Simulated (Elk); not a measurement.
**TePb (Fm-3m): optical spectra by all-electron TDDFT kernels and BSE**

Can a cheap TDDFT kernel stand in for the Bethe-Salpeter equation in TePb (Fm-3m)?

Calculated with Elk 11.2.3 (patched build); PBE with a scissors shift, linear response and BSE, all-electron APW+lo.

**1. Starting point**

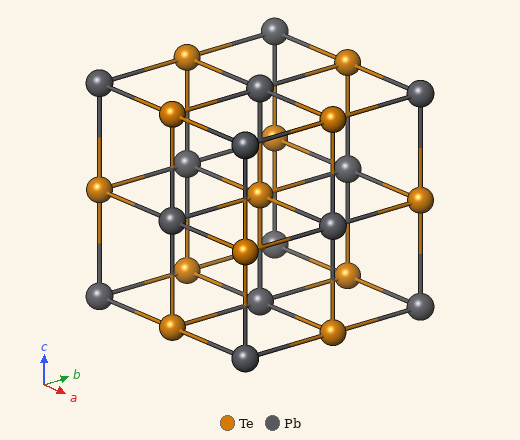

The cell as given, from a free direction (tellurium orange, lead dark grey). This picture shows the conventional cell, with its axes. Some periodic images of atoms are drawn too.

The cell and positions come from the Crystallography Open Database and are kept as given unless a step says otherwise. Spin-orbit coupling is left out unless a step names it.

**2. Ground state**

elk.in reads:

```
tasks
  0

xctype
  20

rgkmax
  8.5

gmaxvr
  18.0

lmaxapw
  10

lmaxo
  8

nxlo
  2

lorbcnd
  .true.

autolinengy
  .true.

tshift
  .false.

ngridk
  6 6 6

swidth
  0.0005

maxscl
  80

sppath
  './'

avec
  -0.0000000000 6.1057051087 6.1057051087
  6.1057051087 0.0000000000 6.1057051087
  6.1057051087 6.1057051087 0.0000000000

atoms
  2
  'Te.in'
  1
  0.5000000000 0.5000000000 0.5000000000
  'Pb.in'
  1
  0.0000000000 0.0000000000 0.0000000000
```

Launch:

```sh
$ OMP_NUM_THREADS=8 elk > log
```

Numbers of over 12 decimals in the logs are rounded to 6 here.

What it wrote:

```text
┌─────────────────────────┐
│ Elk code version 11.2.3 │
└─────────────────────────┘

All units are atomic (Hartree, Bohr, etc.)

┌─────────────────────────────────────────────────┐
│ Ground-state run starting from atomic densities │
└─────────────────────────────────────────────────┘

Lattice vectors :
  -0.000000000       6.105705109       6.105705109
   6.105705109       0.000000000       6.105705109
   6.105705109       6.105705109       0.000000000

Reciprocal lattice vectors :
 -0.5145339642      0.5145339642      0.5145339642
  0.5145339642     -0.5145339642      0.5145339642
  0.5145339642      0.5145339642     -0.5145339642

Unit cell volume      :    455.2369142
Brillouin zone volume :   0.5448815896

Muffin-tin inner radius fraction :   0.1000000000E-01

Nuclei treated as point charges

Species : 1 (Te)
 parameters loaded from : Te.in
 name : tellurium
 nuclear charge    :   -52.00000000
 electronic charge :    52.00000000
 atomic mass :    232600.5708
 muffin-tin radius :    2.600000000
 number of radial points in muffin-tin :   1193
 inner part over the whole radius :   0.9992174838E-02
 number on inner part of muffin-tin    :    851
 approximate nuclear radius :   0.8944870508E-04
 number of mesh points to nuclear radius :    430
 atomic positions (lattice), magnetic fields (Cartesian) :
  1 :   0.50000000  0.50000000  0.50000000    0.00000000  0.00000000  0.00000000

Species : 2 (Pb)
 parameters loaded from : Pb.in
 name : lead
 nuclear charge    :   -82.00000000
 electronic charge :    82.00000000
 atomic mass :    377702.4943
 muffin-tin radius :    2.800000000
 number of radial points in muffin-tin :   1393
 inner part over the whole radius :   0.9993555083E-02
 number on inner part of muffin-tin    :   1001
 approximate nuclear radius :   0.1047603524E-03
 number of mesh points to nuclear radius :    525
 atomic positions (lattice), magnetic fields (Cartesian) :
  1 :   0.00000000  0.00000000  0.00000000    0.00000000  0.00000000  0.00000000

Total number of atoms per unit cell :    2
Total muffin-tin volume :    165.5744992
 ratio of muffin-tin to unit cell volume :   0.3637106176

Spin treatment :
 spin-unpolarised

Number of Bravais lattice symmetries :   48
Number of crystal symmetries         :   48
Crystal has inversion symmetry
Real symmetric eigensolver will be used

k-point grid :      6     6     6
k-point offset :    0.000000000       0.000000000       0.000000000
k-point set is reduced with full crystal symmetry group
Total number of k-points :       16

Muffin-tin radius times maximum |G+k| :    8.500000000
 using average radius
Maximum |G+k| for APW functions       :    3.148148148
Maximum (1/2)|G+k|²                   :    4.955418381
Maximum |G| for potential and density :    18.00000000
Constant for pseudocharge density :   13
 order of it for each species :   20  20
[...]
core electron kinetic       :      31261.999824759
 Coulomb                     :     -58718.144790010
 Coulomb potential           :     -47896.525362534
 nuclear-nuclear             :     -2150.4200064415
 electron-nuclear            :     -65272.550698005
 Hartree                     :      8704.8259144361
 Madelung                    :     -34769.882108743
 xc potential                :     -753.44989749290
 exchange                    :     -558.64758827856
 correlation                 :     -7.861113
 electron entropic           :    -0.10359317894296E-11
 total energy                :     -27726.231431314

Difference between fixed linearisation and Fermi energies (dlefe) :  -0.1788787175

Density of states at Fermi energy :   0.1998846642E-06
 (states/Hartree/unit cell)

Estimated indirect band gap :   0.2847988951E-01
 from k-point 4 to k-point 4
Estimated direct band gap   :   0.2847988951E-01
 at k-point 4

Charges :
 core                        :    104.0000000
 valence                     :    30.00000000
 interstitial                :    3.834974153
 muffin-tins (core leakage)
  species : 1 (Te)
   atom 1                    :    50.08056567     (  0.4024498072E-03)
  species : 2 (Pb)
   atom 1                    :    80.08446017     (  0.1218128276E-02)
 total in muffin-tins        :    130.1650258
 total calculated charge     :    133.9983226
 total charge                :    134.0000000
 error                       :   0.1677429192E-02

[... loops left out ...]

┌──────────────────┐
│ Loop number : 15 │
└──────────────────┘

Energies :
 Fermi                       :     0.197317
 sum of occupied eigenvalues :     -17075.825357697
 electron kinetic            :      31558.158694541
 core electron kinetic       :      31260.476424376
 Coulomb                     :     -58717.240993908
 Coulomb potential           :     -47893.108115168
 nuclear-nuclear             :     -2150.4200064415
 electron-nuclear            :     -65273.620581438
 Hartree                     :      8706.7995939714
 Madelung                    :     -34770.686936324
 xc potential                :     -740.87593707056
 exchange                    :     -558.65778797257
 correlation                 :     -7.862144
 electron entropic           :    -0.10359344219855E-11
 total energy                :     -27725.602231028

Difference between fixed linearisation and Fermi energies (dlefe) :  -0.1797665124

Density of states at Fermi energy :   0.1998849478E-06
 (states/Hartree/unit cell)

Estimated indirect band gap :   0.2679661476E-01
 from k-point 4 to k-point 4
Estimated direct band gap   :   0.2679661476E-01
 at k-point 4

Charges :
 core                        :    104.0000000
 valence                     :    30.00000000
 interstitial                :    3.806892968
 muffin-tins (core leakage)
  species : 1 (Te)
   atom 1                    :    49.97329302     (  0.4002710430E-03)
  species : 2 (Pb)
   atom 1                    :    80.21981401     (  0.1172802973E-02)
 total in muffin-tins        :    130.1931070
 total calculated charge     :    133.9983760
 total charge                :    134.0000000
 error                       :   0.1623983215E-02

┌──────────────────────────────┐
│ Self-consistent loop stopped │
└──────────────────────────────┘

Warning : core states of species 1 leak from the muffin-tin :   0.4002710430E-03

Warning : core states of species 2 leak from the muffin-tin :   0.1172802973E-02

Wrote STATE.OUT
```

Wall time 11 s (8 threads of Arm Neoverse V1, shared host); peak memory 0.3 GiB.

Gap 0.73 eV, least direct gap 0.73 eV on this mesh.

**3. TB09 potential**

The TB09 potential is fitted to give wider gaps than a GGA at the cost of a density functional; the difference of the two least direct gaps sets the scissors shift.

elk.in, as its differences from that of step 2:

```diff
@@ -4,3 +4,3 @@
 xctype
-  20
+  100 208 12
 
@@ -18,9 +18,3 @@
 
-nxlo
-  2
-
 lorbcnd
-  .true.
-
-autolinengy
   .true.
@@ -37,3 +31,12 @@
 maxscl
-  80
+  35
+
+mixtype
+  3
+
+epspot
+  1.e-5
+
+epsengy
+  1.0
```

Launch:

```sh
$ OMP_NUM_THREADS=8 elk > log
```

What it wrote:

```text
┌─────────────────────────┐
│ Elk code version 11.2.3 │
└─────────────────────────┘

All units are atomic (Hartree, Bohr, etc.)

┌─────────────────────────────────────────────────┐
│ Ground-state run starting from atomic densities │
└─────────────────────────────────────────────────┘

Lattice vectors :
  -0.000000000       6.105705109       6.105705109
   6.105705109       0.000000000       6.105705109
   6.105705109       6.105705109       0.000000000

Reciprocal lattice vectors :
 -0.5145339642      0.5145339642      0.5145339642
[...]
species : 2 (Pb)
   atom 1                    :    80.17880652     (  0.1124932450E-02)
 total in muffin-tins        :    130.2181397
 total calculated charge     :    133.9984344
 total charge                :    134.0000000
 error                       :   0.1565623883E-02

Tran-Blaha '09 constant c :    1.203911916

┌──────────────────────────────┐
│ Self-consistent loop stopped │
└──────────────────────────────┘

Warning : core states of species 1 leak from the muffin-tin :   0.3831918620E-03

Warning : core states of species 2 leak from the muffin-tin :   0.1124932450E-02

Wrote STATE.OUT
[key lines of the parts left out:]
total energy                :     -27158.716039850
```

Run time: 57 s. Hardware: 8 threads; peak memory 0.37 GiB.

Gap 1.11 eV, least direct gap 1.11 eV on this mesh. The potential's own target was not met, but the gap had settled. The shift taken is 0.381 eV.

**4. Shifted mesh for spectra**

Spectra converge faster on a mesh shifted off the symmetry points, so the states are solved again there.

elk.in, as its differences from that of step 3:

```diff
@@ -4,3 +4,3 @@
 xctype
-  100 208 12
+  20
 
@@ -18,3 +18,9 @@
 
+nxlo
+  2
+
 lorbcnd
+  .true.
+
+autolinengy
   .true.
@@ -25,3 +31,3 @@
 ngridk
-  6 6 6
+  4 4 4
 
@@ -31,12 +37,9 @@
 maxscl
-  35
+  80
 
-mixtype
-  3
+vkloff
+  0.05 0.15 0.25
 
-epspot
-  1.e-5
-
-epsengy
-  1.0
+nempty
+  10
```

Launch:

```sh
$ OMP_NUM_THREADS=8 elk > log
```

What it wrote:

```text
┌─────────────────────────┐
│ Elk code version 11.2.3 │
└─────────────────────────┘

All units are atomic (Hartree, Bohr, etc.)

┌─────────────────────────────────────────────────┐
│ Ground-state run starting from atomic densities │
└─────────────────────────────────────────────────┘

Lattice vectors :
  -0.000000000       6.105705109       6.105705109
   6.105705109       0.000000000       6.105705109
   6.105705109       6.105705109       0.000000000

Reciprocal lattice vectors :
 -0.5145339642      0.5145339642      0.5145339642
[...]
species : 1 (Te)
   atom 1                    :    49.97264277     (  0.4002409928E-03)
  species : 2 (Pb)
   atom 1                    :    80.21922765     (  0.1172755953E-02)
 total in muffin-tins        :    130.1918704
 total calculated charge     :    133.9983860
 total charge                :    134.0000000
 error                       :   0.1614006790E-02

┌──────────────────────────────┐
│ Self-consistent loop stopped │
└──────────────────────────────┘

Warning : core states of species 1 leak from the muffin-tin :   0.4002409928E-03

Warning : core states of species 2 leak from the muffin-tin :   0.1172755953E-02

Wrote STATE.OUT
[key lines of the parts left out:]
total energy                :     -27725.602178063
```

The job ended after 19 s (8 threads; peak memory 0.32 GiB).

Gap 0.97 eV, least direct gap 0.97 eV on this mesh.

**5. Independent particles**

The simplest spectrum: a sum over transitions, no local fields.

elk.in, as its differences from that of step 4:

```diff
@@ -1,3 +1,4 @@
 tasks
-  0
+  120
+  121
 
@@ -33,8 +34,2 @@
 
-swidth
-  0.0005
-
-maxscl
-  80
-
 vkloff
@@ -44,2 +39,20 @@
   10
+
+swidth
+  0.00551
+
+scissor
+  0.01399
+
+gmaxrf
+  2.5
+
+wplot
+  202 100 0
+  0.0 0.3715
+
+optcomp
+  1 1
+  2 2
+  3 3
```

Launch:

```sh
$ OMP_NUM_THREADS=8 elk > log
```

What it wrote:

```text
┌─────────────────────────────────┐
│ Elk code version 11.2.3 started │
└─────────────────────────────────┘

Info(readinput): the functional depends on the density's gradient
 muffin-tin radial points multiplied by    2.00000
 (not where nrmtscf is given)

┌────────────────────┐
│ Current task : 120 │
└────────────────────┘

Info(genpmat): 1 of 64 k-points
Info(genpmat): 4 of 64 k-points
[... further progress lines ...]

Info(writepmat):
 momentum matrix elements written to file PMAT.OUT

┌────────────────────┐
│ Current task : 121 │
└────────────────────┘
Info(dielectric): 1 of 64 k-points
Info(dielectric): 3 of 64 k-points
[... further progress lines ...]

Info(dielectric):
 dielectric tensor written to EPSILON_ij.OUT
 optical conductivity written to SIGMA_ij.OUT
 for components
  i = 1, j = 1
  i = 2, j = 2
  i = 3, j = 3

┌──────────────────┐
│ Elk code stopped │
└──────────────────┘
```

The job ended after 2.2 s (8 threads; peak memory 0.19 GiB).

ε(0) = 26.27, tallest peak 68.8 at 2.30 eV.

**6. RPA with local fields**

Local fields come in through the Hartree kernel.

elk.in, as its differences from that of step 5:

```diff
@@ -1,4 +1,3 @@
 tasks
-  120
-  121
+  320
 
@@ -47,3 +46,3 @@
 gmaxrf
-  2.5
+  1.5
 
@@ -57,2 +56,5 @@
   3 3
+
+fxctype
+  1
```

Launch:

```sh
$ OMP_NUM_THREADS=8 elk > log
```

What it wrote:

```text
┌─────────────────────────────────┐
│ Elk code version 11.2.3 started │
└─────────────────────────────────┘

Info(readinput): the functional depends on the density's gradient
 muffin-tin radial points multiplied by    2.00000
 (not where nrmtscf is given)

┌────────────────────┐
│ Current task : 320 │
└────────────────────┘
Info(tddftlr): 1 of 64 k-points
Info(tddftlr): 7 of 64 k-points
[... further progress lines ...]

Info(tddftlr):
 Dielectric tensor written to EPSILON_TDDFT_ij.OUT
 Inverse written to EPSINV_TDDFT_ij.OUT
 Macroscopic part written to EPSM_TDDFT_ij.OUT
 for components
  i = 1, j = 1
  i = 2, j = 2
  i = 3, j = 3

 Faraday angle parameters Δδ and Δβ written to FARADAY.OUT
 MOKE Kerr angle written to KERR_TDDFT.OUT
 Magnetic linear dichroism (MLD) spectrum written to MLD.OUT

 Note that the q-vector is zero and therefore the head of the
 tensor is a 3 × 3 matrix and the wings are 3 × ngrf matrices

┌──────────────────┐
│ Elk code stopped │
└──────────────────┘
```

The job ended after 5.6 s (8 threads; peak memory 0.21 GiB).

ε(0) = 25.29, tallest peak 67.0 at 2.30 eV.

**7. Bootstrap kernel**

The bootstrap kernel is long-ranged and tied to the screening, and can bind an exciton.

elk.in, as its differences from that of step 6:

```diff
@@ -58,3 +58,3 @@
 fxctype
-  1
+  210
```

Launch:

```sh
$ OMP_NUM_THREADS=8 elk > log
```

What it wrote:

```text
┌─────────────────────────────────┐
│ Elk code version 11.2.3 started │
└─────────────────────────────────┘

Info(readinput): the functional depends on the density's gradient
 muffin-tin radial points multiplied by    2.00000
 (not where nrmtscf is given)

┌────────────────────┐
│ Current task : 320 │
└────────────────────┘
Info(tddftlr): 1 of 64 k-points
Info(tddftlr): 6 of 64 k-points
[... further progress lines ...]

Info(tddftlr):
 Dielectric tensor written to EPSILON_TDDFT_ij.OUT
 Inverse written to EPSINV_TDDFT_ij.OUT
 Macroscopic part written to EPSM_TDDFT_ij.OUT
 for components
  i = 1, j = 1
  i = 2, j = 2
  i = 3, j = 3

 Faraday angle parameters Δδ and Δβ written to FARADAY.OUT
 MOKE Kerr angle written to KERR_TDDFT.OUT
 Magnetic linear dichroism (MLD) spectrum written to MLD.OUT

 Note that the q-vector is zero and therefore the head of the
 tensor is a 3 × 3 matrix and the wings are 3 × ngrf matrices

┌──────────────────┐
│ Elk code stopped │
└──────────────────┘
```

Elapsed: 5.7 s, on 8 threads; peak memory 0.21 GiB.

ε(0) = 26.19, tallest peak 68.1 at 2.25 eV.

**8. Adiabatic LDA kernel**

A local kernel lacks the 1/q² term that binds excitons in a solid.

elk.in, as its differences from that of step 7:

```diff
@@ -58,3 +58,3 @@
 fxctype
-  210
+  3
```

Launch:

```sh
$ OMP_NUM_THREADS=8 elk > log
```

What it wrote:

```text
┌─────────────────────────────────┐
│ Elk code version 11.2.3 started │
└─────────────────────────────────┘

Info(readinput): the functional depends on the density's gradient
 muffin-tin radial points multiplied by    2.00000
 (not where nrmtscf is given)

┌────────────────────┐
│ Current task : 320 │
└────────────────────┘
Info(tddftlr): 1 of 64 k-points
Info(tddftlr): 7 of 64 k-points
[... further progress lines ...]

Info(tddftlr):
 Dielectric tensor written to EPSILON_TDDFT_ij.OUT
 Inverse written to EPSINV_TDDFT_ij.OUT
 Macroscopic part written to EPSM_TDDFT_ij.OUT
 for components
  i = 1, j = 1
  i = 2, j = 2
  i = 3, j = 3

 Faraday angle parameters Δδ and Δβ written to FARADAY.OUT
 MOKE Kerr angle written to KERR_TDDFT.OUT
 Magnetic linear dichroism (MLD) spectrum written to MLD.OUT

 Note that the q-vector is zero and therefore the head of the
 tensor is a 3 × 3 matrix and the wings are 3 × ngrf matrices

┌──────────────────┐
│ Elk code stopped │
└──────────────────┘
```

It took 9.1 s on 8 threads; peak memory 0.21 GiB; 40 s of CPU time.

ε(0) = 25.48, tallest peak 67.3 at 2.30 eV.

**9. Inverse dielectric matrix**

The static inverse dielectric matrix screens the electron-hole attraction in the next steps.

elk.in, as its differences from that of step 8:

```diff
@@ -1,3 +1,3 @@
 tasks
-  320
+  180
 
@@ -46,3 +46,3 @@
 gmaxrf
-  1.5
+  2.5
 
@@ -56,5 +56,2 @@
   3 3
-
-fxctype
-  3
```

Launch:

```sh
$ OMP_NUM_THREADS=8 elk > log
```

What it wrote:

```text
┌─────────────────────────────────┐
│ Elk code version 11.2.3 started │
└─────────────────────────────────┘

Info(readinput): the functional depends on the density's gradient
 muffin-tin radial points multiplied by    2.00000
 (not where nrmtscf is given)

┌────────────────────┐
│ Current task : 180 │
└────────────────────┘

Info(epsinv): 1 of 8 q-points
Info(epsinv): 2 of 8 q-points
[... further progress lines ...]

Info(writeepsinv):
 inverse RPA dielectric function, ϵ⁻¹(G,G',q,w), written to EPSINV.OUT

┌──────────────────┐
│ Elk code stopped │
└──────────────────┘
```

The job ended after 75 s (8 threads; peak memory 0.22 GiB).

**10. BSE**

Light makes an electron and a hole together. The Bethe-Salpeter equation adds their screened attraction and their exchange, in a window of bands around the gap.

elk.in, as its differences from that of step 9:

```diff
@@ -1,3 +1,5 @@
 tasks
-  180
+  185
+  186
+  187
 
@@ -57,2 +59,8 @@
 
+nvbse
+  3
+
+ncbse
+  3
+
 sppath
```

Launch:

```sh
$ OMP_NUM_THREADS=8 elk > log
```

What it wrote:

```text
┌─────────────────────────────────┐
│ Elk code version 11.2.3 started │
└─────────────────────────────────┘

Info(readinput): the functional depends on the density's gradient
 muffin-tin radial points multiplied by    2.00000
 (not where nrmtscf is given)

┌────────────────────┐
│ Current task : 185 │
└────────────────────┘

Info(writehmlbse): setting up BSE Hamiltonian matrix
Info(hmlxbse): 1 of 64 k-points
Info(hmlxbse): 8 of 64 k-points
[... further progress lines ...]

Info(writehmlbse): BSE Hamiltonian matrix written to HMLBSE.OUT

┌────────────────────┐
│ Current task : 186 │
└────────────────────┘
Info(writeevbse): diagonalising the BSE Hamiltonian matrix

Info(writeevbse):
 BSE eigenvectors and eigenvalues written to EVBSE.OUT
 BSE eigenvalues written to EIGVAL_BSE.OUT

┌────────────────────┐
│ Current task : 187 │
└────────────────────┘

Info(dielectric_bse):
 dielectric tensor written to EPSILON_BSE_ij.OUT
 for components
  i = 1, j = 1
  i = 2, j = 2
  i = 3, j = 3

┌──────────────────┐
│ Elk code stopped │
└──────────────────┘
```

It took 34 s on 8 threads; peak memory 0.23 GiB.

ε(0) = 27.73, tallest peak 77.2 at 2.10 eV; lowest state 1.278 eV.

The ε₂, BSE has structure finer than the step of the table below, so its rows give means over 1 eV, whole bins alone (the curve runs from 0 to 10.1 eV). Peaks (eV: height): 2.1: 77.2.

Broadening 0.15 eV; scissors 0.38 eV from TB09; shifted mesh; transition window only; mean of xx, yy and zz. Limits: finite bands, cutoff and mesh; mesh may overstate the screening; exciton not shown settled in the k mesh. Table of ε₂, BSE by photon energy; means over each step:

| photon energy (eV) | ε₂, BSE |
| --- | --- |
| 1 | 7.70 |
| 2 | 51.8 |
| 3 | 18.0 |
| 4 | 4.63 |
| 5 | 2.06 |
| 6 | 2.90 |
| 7 | 1.85 |
| 8 | 0.590 |
| 9 | 0.295 |

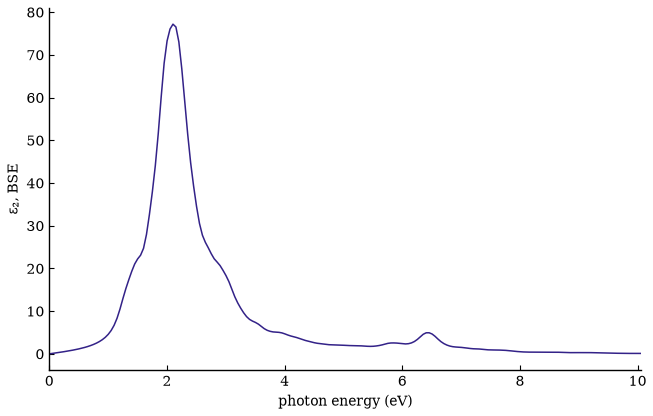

ε₂, BSE against photon energy.

[end of part 1 of 2]

[Paths, hosts, dates, memory and timing lines, banners, echoed tables and standing remarks are left out of the program output.]

[Logs are printed without paths, hosts, clocks, repeated set-up lines and the standing remarks that a program may print on its own settings, such as how far it seeks lower states.]

[Runs of the session that timed out or met a known fault of the program may be left out.]

[Hosts, paths, dates, database ids (printed as entryN), source tags and the programs' standing remarks are cut or masked in the printed files.]
